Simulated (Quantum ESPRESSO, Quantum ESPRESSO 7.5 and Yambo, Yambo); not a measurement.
# HfS2 (P-3m1): one start, several treatments of the self-energy

How much does the gap of HfS2 (P-3m1) depend on the approximation to the self-energy?

Program: Quantum ESPRESSO 7.5 and Yambo 5.3.0. Level of theory: PBE and many-body steps on it, plane waves. Results are calculated unless marked as measured.

**Experimental background.**

- Gap 1.96 eV: fundamental indirect gap, quoted from earlier experiment; bulk crystal (quoted in “Stress-Tuned Optical Transitions in Layered 1T-MX2 (M= Hf, Zr, Sn; X= S, Se) Crystals”, 2022, arxiv:2210.12074).

## 1. Starting point

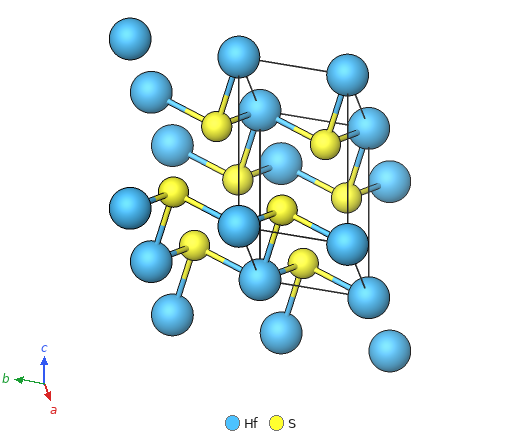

Start, viewed from a free direction; hafnium blue, sulfur yellow. 2×2×1 cells are drawn. Bonds to atoms that aren't drawn are left out. Some periodic images of atoms are drawn too.

The cell and positions are those that the Materials Project relaxed with its own functionals (PBE, PBE+U or r2SCAN), kept fixed. Spin-orbit coupling is left out unless a step names it.

## 2. Empty states on the mesh, 6×6×4 mesh, 301 bands

This step: Quantum ESPRESSO 7.5; DFT, PBE, plane waves, norm-conserving pseudopotentials.

The sums over transitions need many empty states on a uniform mesh; this step solves for them.

pw.in reads:

```
&control
  calculation = 'nscf'
  prefix = 'x'
  outdir = 'o'
  pseudo_dir = 'pseudo'
/
&system
  ibrav = 0
  nat = 3
  ntyp = 2
  ecutwfc = 50.0
  nbnd = 301
  force_symmorphic = .true.
/
&electrons
  conv_thr = 1e-9
  electron_maxstep = 80
  diago_full_acc = .true.
  diago_thr_init = 5e-6
/
ATOMIC_SPECIES
  Hf 178.49 Hf.upf
  S 32.06 S.upf
CELL_PARAMETERS angstrom
  3.6396641800 0.0000000000 0.0000000000
  -1.8198320900 3.1520416411 0.0000000000
  0.0000000000 0.0000000000 6.0555624700
ATOMIC_POSITIONS crystal
  Hf 0.0000000000 0.0000000000 0.0000000000
  S 0.6666666667 0.3333333333 0.7639520500
  S 0.3333333333 0.6666666667 0.2360479500
K_POINTS automatic
  6 6 4 0 0 0
```

Launch:

```sh
$ OMP_NUM_THREADS=1 mpirun -n 4 pw.x -nk 4 -in pw.in > pw.out
```

The program printed:

```text
Program PWSCF v.7.5 starts

     This program is part of the open-source Quantum ESPRESSO suite
     for quantum simulation of materials; please cite
         "P. Giannozzi et al., J. Phys.:Condens. Matter 21 395502 (2009);
         "P. Giannozzi et al., J. Phys.:Condens. Matter 29 465901 (2017);
         "P. Giannozzi et al., J. Chem. Phys. 152 154105 (2020);
     in publications or presentations arising from this work. More details at

     Atomic positions and unit cell read from directory:
     o/x.save/

     Message from routine setup:
[...]
53.8029  53.9183  53.9183  54.6198  54.6198  54.8038  55.2648  56.1908
     [... 26 further rows ...]
   140.3787 140.3787 140.9288 140.9288 141.0479 141.0479 142.0399 142.3335
   142.3335 143.3650 144.3700 145.5479 145.5479

          k = 0.0000 0.1925 0.0000 (  2783 PWs)   bands (ev):

     [... further k-points ...]

     highest occupied, lowest unoccupied level (ev):     6.6814    7.9204

     XML data file, pseudopotentials, collected wavefunctions

=------------------------------------------------------------------------------=
   JOB DONE.
=------------------------------------------------------------------------------=
```

Wall time 63 s (4 MPI ranks of Arm Neoverse V2, shared host); peak memory 0.52 GiB.

This step gave:

| Property | Result |
| --- | --- |
| gap | 1.239 eV |
| k of the valence top | 0, 0, 0 |
| k of the conduction bottom | 0, -0.5, -0.5 |
| least direct gap | 1.999 eV |
| k points computed | 24 |
| lowest point of the top converged band, above the valence top | 138.2360 eV |

On this mesh the gap is 1.239 eV.

The density comes from a self-consistent run that is not shown.

## 3. Conversion and set-up

This step: Yambo 5.3.0; conversion and set-up on PBE, plane waves, norm-conserving pseudopotentials.

The states are converted to the many-body program's format and the q mesh is built.

Launch:

```sh
$ (cd o/x.save; p2y > p2y.log; mv SAVE ../..); yambo > setup.log
```

The program printed:

```text
 Yambo, version 5.3.0

 [02] CORE Variables Setup
 =========================

  [02.01] Unit cells
  ==================

  Cell kind             :  HCP
  Atoms in the cell     :  Hf  S
  number of Hf atoms    :  1
  number of S  atoms    :  2

  List of atomic masses
  Mass of Hf    :  178.4900
  Mass of S     :  32.06000

  List of atomic coordinates    : [cc]
  Hf1       :  0.000000  0.000000  0.000000  order 1
  S1       :  3.438984  1.985498  8.742174  order 2
  S2       : -0.34390E-09   3.9710       2.7012      order 3

[...]
Q [ 1]         [rlu]:  0.000000  0.000000  0.000000
 Q [ 2]         [rlu]:  0.000000  0.000000  0.250000
 Q [ 3]         [rlu]:  0.000000  0.000000 -0.500000
[...]
Q [ 8]         [rlu]: -0.47318E-17  0.33333      0.25000
 Q [ 9]         [rlu]: -0.47318E-17  0.33333     -0.50000
 Q [10]         [rlu]:  0.70977E-17 -0.50000       0.0000
     [... 12 further rows ...]
 Q [23]         [rlu]: -0.47318E-17  0.33333     -0.25000
 Q [24]         [rlu]: -0.166667  0.500000 -0.250000

  [03.01] X indexes
  =================

   [03.01.01] Sigma indexes
   ========================

 [06] Game Over & Game summary
```

## 4. G0W0, Godby-Needs plasmon pole

G0W0 replaces the xc potential by the self-energy, built once from these orbitals. Only a window of levels is corrected, while the sums run over the empty bands that the input names.

This step: G0W0 on PBE, plane waves, norm-conserving pseudopotentials.

gw2.in reads:

```
HF_and_locXC
gw0
dyson
ppa
em1d
rim_cut
RandQpts= 1000000
RandGvec= 1 RL
EXXRLvcs= 50 Ry
VXCRLvcs= 200 Ry
Chimod= "HARTREE"
% BndsRnXp
 1 | 130 |
%
NGsBlkXp= 10 Ry
% LongDrXp
 1 | 1 | 1 |
%
% GbndRnge
 1 | 130 |
%
DysSolver= "n"
ExtendOut
PPAPntXp= 27.21138 eV
% QPkrange
 1 | 1 | 11 | 14 |
 12 | 12 | 11 | 14 |
 4 | 4 | 11 | 14 |
%
```

Launch:

```sh
$ OMP_NUM_THREADS=1 mpirun -n 4 yambo -F gw2.in -J gw2 -C gw2 > gw2.log
```

The program printed:

```text
 Yambo, version 5.3.0

 [02] CORE Variables Setup
 =========================

  [... cell, symmetries and grids as in the set-up ...]

  [02.05] Energies & Occupations
  ==============================

  [X] === General ===
  [X] Electronic Temperature                        :  0.000000  0.000000 [eV K]
  [X] Bosonic    Temperature                        :  0.000000  0.000000 [eV K]
  [X] Finite Temperature mode                       : no
  [X] El. density                                   :  0.34546E+24 [cm-3]
  [X] Fermi Level                                   :  6.681396 [eV]

  [X] === Gaps and Widths ===
  [X] Conduction Band Min                           :  1.239024 [eV]
  [X] Valence Band Max                              :  0.000000 [eV]
  [X] Filled Bands                                  :  12
  [X] Empty Bands                                   :   13  301
  [X] Direct Gap                                    :  1.999209 [eV]
  [X] Direct Gap localized at k                     :   4
  [X] Indirect Gap                                  :  1.239024 [eV]
  [X] Indirect Gap between kpts                     :   1  12
  [X] Last valence band width                       :  1.771871 [eV]
  [X] 1st conduction band width                     :  1.603841 [eV]

 [03] Transferred momenta grid and indexing
 ==========================================

 IBZ Q-points                                      :  24
 BZ  Q-points                                      :  144

 K/Q-points units:
 rlu = crystal or reduced units; cc = cartesian coordinates; iku = interal k-units

 Q [ 1]         [rlu]:  0.000000  0.000000  0.000000
 Q [ 2]         [rlu]:  0.000000  0.000000  0.250000
 Q [ 3]         [rlu]:  0.000000  0.000000 -0.500000
 Q [ 4]         [rlu]: -0.23659E-17  0.16667       0.0000
 Q [ 5]         [rlu]: -0.23659E-17  0.16667      0.25000
 Q [ 6]         [rlu]: -0.23659E-17  0.16667     -0.50000
 Q [ 7]         [rlu]: -0.47318E-17  0.33333       0.0000
 Q [ 8]         [rlu]: -0.47318E-17  0.33333      0.25000
 Q [ 9]         [rlu]: -0.47318E-17  0.33333     -0.50000
 Q [10]         [rlu]:  0.70977E-17 -0.50000       0.0000
     [... 12 further rows ...]
 Q [23]         [rlu]: -0.47318E-17  0.33333     -0.25000
 Q [24]         [rlu]: -0.166667  0.500000 -0.250000

 [04] Coloumb potential Random Integration (RIM)
 ===============================================

  [04.01] RIM initialization
  ==========================

  * Diagonal components only detected *

  8 x (sBL volume)        :  0.029394 [a.u.]
  sBZ random points       :  1000000
  Points outside the sBZ  :   7980387
  RL volume               :  0.529097 [a.u.]
  Integrated volume       :  0.530397 [a.u.]

  [04.02] RIM integrals
  =====================

  Gamma point sphere radius             :  0.055981 [a.u.]
  Points outside the sphere             :   800098
  [Int_sBZ(q=0) 1/q^2]*(Vol_sBZ)^(-1/3) =:  7.691902
                                 should be <:  7.795600

  Summary of Coulomb integrals for non-metallic bands |Q|[au] RIM/Bare

  Q [1] 0.100000E-4 0.986698 * Q [2] 0.137267 0.984519
  Q [4] 0.175808 1.089087 * Q [22] 0.223048 1.047053
  Q [5] 0.223048 1.047826 * Q [3] 0.274534 1.004025
  Q [13] 0.304508 1.031884 * Q [6] 0.326002 1.012738
  Q [14] 0.334017 1.024492 * Q [7] 0.351615 1.024284
  Q [23] 0.377459 1.019596 * Q [8] 0.377459 1.019893
[...]
Q [18] 0.540118 1.009632 * Q [11] 0.544993 1.011497
  Q [12] 0.594596 1.008929 * Q [19] 0.609016 1.009669
  Q [20] 0.624293 1.009117 * Q [21] 0.668034 1.007523

 [WARNING] [Xp] User bands 1-130 break level degeneracy

 [05] Dipoles
 ============

  [05.01] Setup: observables and procedures
  =========================================

  [WARNING] [x,Vnl] slows the Dipoles computation. To neglect it rename the ns.kb_pp file

 [06] Dynamic Dielectric Matrix (PPA)
 ====================================

 [WR./gw2//ndb.pp]---------------------------------------------------------------
  Brillouin Zone Q/K grids (IBZ/BZ)                :   24  144   24  144
  RL vectors                                       :   3683 [WF]
  Coulomb cutoff potential                         : none
  Electronic Temperature                           :  0.000000 [K]
  Bosonic    Temperature                           :  0.000000 [K]
  PPA    diel. fun.  energies                      : Perdew, Burke & Ernzerhof(X)+Perdew, Burke & Ernzerhof(C)
  wavefunctions                                    : Perdew, Burke & Ernzerhof(X)+Perdew, Burke & Ernzerhof(C)
  Global Gauge                                     : length
  X matrix size                                    :  251
  X band range                                     :    1  130
  X e/h energy range                               : -1.000000 -1.000000 [eV]
  X Time ordering                                  : R
  X Hxc Kernel                                     : HARTREE
  X Drude frequency                                :  0.000000  0.000000
  X poles                                          :  100.0000 [o/o]
  RL vectors in the sum                            :   3683
  [r,Vnl] included                                 : yes
  Field direction                                  :  0.577350E-5  0.577350E-5  0.577350E-5
  BZ energy Double Grid                            : no
  BZ energy DbGd points                            : 0
  BZ Q point size factor                           : -1.000000
  X Optical Averaged directions                    : none

 [07] Local Exchange-Correlation + Non-Local Fock
 ================================================

 [VXC] Plane waves :  22371
 [EXS] Plane waves :  2815

 QP @ state[ 1 ] K range:  1  1
 QP @ state[ 1 ] b range:  11  14
 QP @ state[ 2 ] K range:   4   4
 QP @ state[ 2 ] b range:  11  14
 QP @ state[ 3 ] K range:  12  12
 QP @ state[ 3 ] b range:  11  14

 [xc] Functional : Perdew, Burke & Ernzerhof(X)+Perdew, Burke & Ernzerhof(C)
 [xc] LIBXC used to calculate xc functional
  PP Number of Atomic Species                      :  2
  NLCC RL compoments                               :  22371
  PP Number of Atomic Species                      :  2
  NLCC RL compoments                               :  22371

 [xc] E_xc :  -10.53339 [Ha]
      E_xc :  -21.06678 [Ry]

  Local XC kind (lXC) : Perdew, Burke & Ernzerhof(X)+Perdew, Burke & Ernzerhof(C)
  Non-Local XC kind (nlXC) : Hartree-Fock

  Corrections @ K [1] :  [eV]
 <11|nlXC|11> = -16.03781  0.29651E-18 <11|lXC|11> = -13.66136 -0.37763E-15
 <12|nlXC|12> = -16.03778  0.61287E-17 <12|lXC|12> = -13.66136  0.20035E-21
 <13|nlXC|13> = -7.977599  0.20384E-19 <13|lXC|13> = -13.36044 -0.37763E-15
 <14|nlXC|14> = -7.977878  0.14282E-17 <14|lXC|14> = -13.36044  0.69597E-21

  Corrections @ K [4] :  [eV]
 <11|nlXC|11> = -15.69731 -0.13020E-16 <11|lXC|11> = -13.37955  0.18882E-15
 <12|nlXC|12> = -15.95559  0.42192E-17 <12|lXC|12> = -13.40658  0.22117E-21
[...]
Corrections @ K [12] :  [eV]
[...]
<12|nlXC|12> = -16.03250  0.26928E-17 <12|lXC|12> = -13.10518  0.37763E-15
 <13|nlXC|13> = -7.825391 -0.19987E-18 <13|lXC|13> = -12.31000  0.18882E-15
 <14|nlXC|14> = -7.973593  0.29950E-18 <14|lXC|14> = -14.60574  0.94407E-16

 [08] Dyson equation: Newton solver
 ==================================

  [08.01] G0W0 (W PPA)
  ====================

  [  GW  ] Bands range     :    1  130
  [GW/PPA] G damping       :  0.100000 [eV]

  QP @ state[ 1 ] K range:  1  1
  QP @ state[ 1 ] b range:  11  14
  QP @ state[ 2 ] K range:   4   4
  QP @ state[ 2 ] b range:  11  14
  QP @ state[ 3 ] K range:  12  12
  QP @ state[ 3 ] b range:  11  14

   Sc/G bands                                       :    1  130
   Sc/G damping                                     :  0.100000 ev
   Sc bands terminator                              : no
   Sx RL components                                 :  2815

   QP @ state[ 1 ] K range                          :  1  1
   QP @ state[ 1 ] b range                          :  11  14
   QP @ state[ 2 ] K range                          :   4   4
   QP @ state[ 2 ] b range                          :  11  14
   QP @ state[ 3 ] K range                          :  12  12
   QP @ state[ 3 ] b range                          :  11  14
   GF energies kind                                 : Perdew, Burke & Ernzerhof(X)+Perdew, Burke & Ernzerhof(C)
   GF WF`s kind                                     : Perdew, Burke & Ernzerhof(X)+Perdew, Burke & Ernzerhof(C)
   Xs energies kind                                 : Perdew, Burke & Ernzerhof(X)+Perdew, Burke & Ernzerhof(C)
   Xs WF`s kind                                     : Perdew, Burke & Ernzerhof(X)+Perdew, Burke & Ernzerhof(C)

 [11] Game Over & Game summary
```

This step gave:

- G0W0 gap on the points computed: 2.389 eV
- starting gap on the mesh: 1.239 eV
- k of the valence top: 0, 0, 0
- k of the conduction bottom: 0, -0.5, -0.5
- least direct G0W0 gap on the computed points: 3.290 eV
- Z at the valence top: 0.7814
- Z at the conduction bottom: 0.8005

The gap on the mesh goes from 1.24 eV to 2.39 eV, a correction of +1.15 eV.

(Part 1 of 2 ends here.)

[Paths, hosts, dates, memory and timing lines, banners, echoed tables and standing remarks are left out of the program output.]

[Logs are printed without paths, hosts, clocks, repeated set-up lines and the standing remarks that a program may print on its own settings, such as how far it seeks lower states.]

[Runs of the session that timed out or met a known fault of the program may be left out.]

[Hosts, paths, dates, database ids (printed as entryN), source tags and the programs' standing remarks are cut or masked in the printed files.]
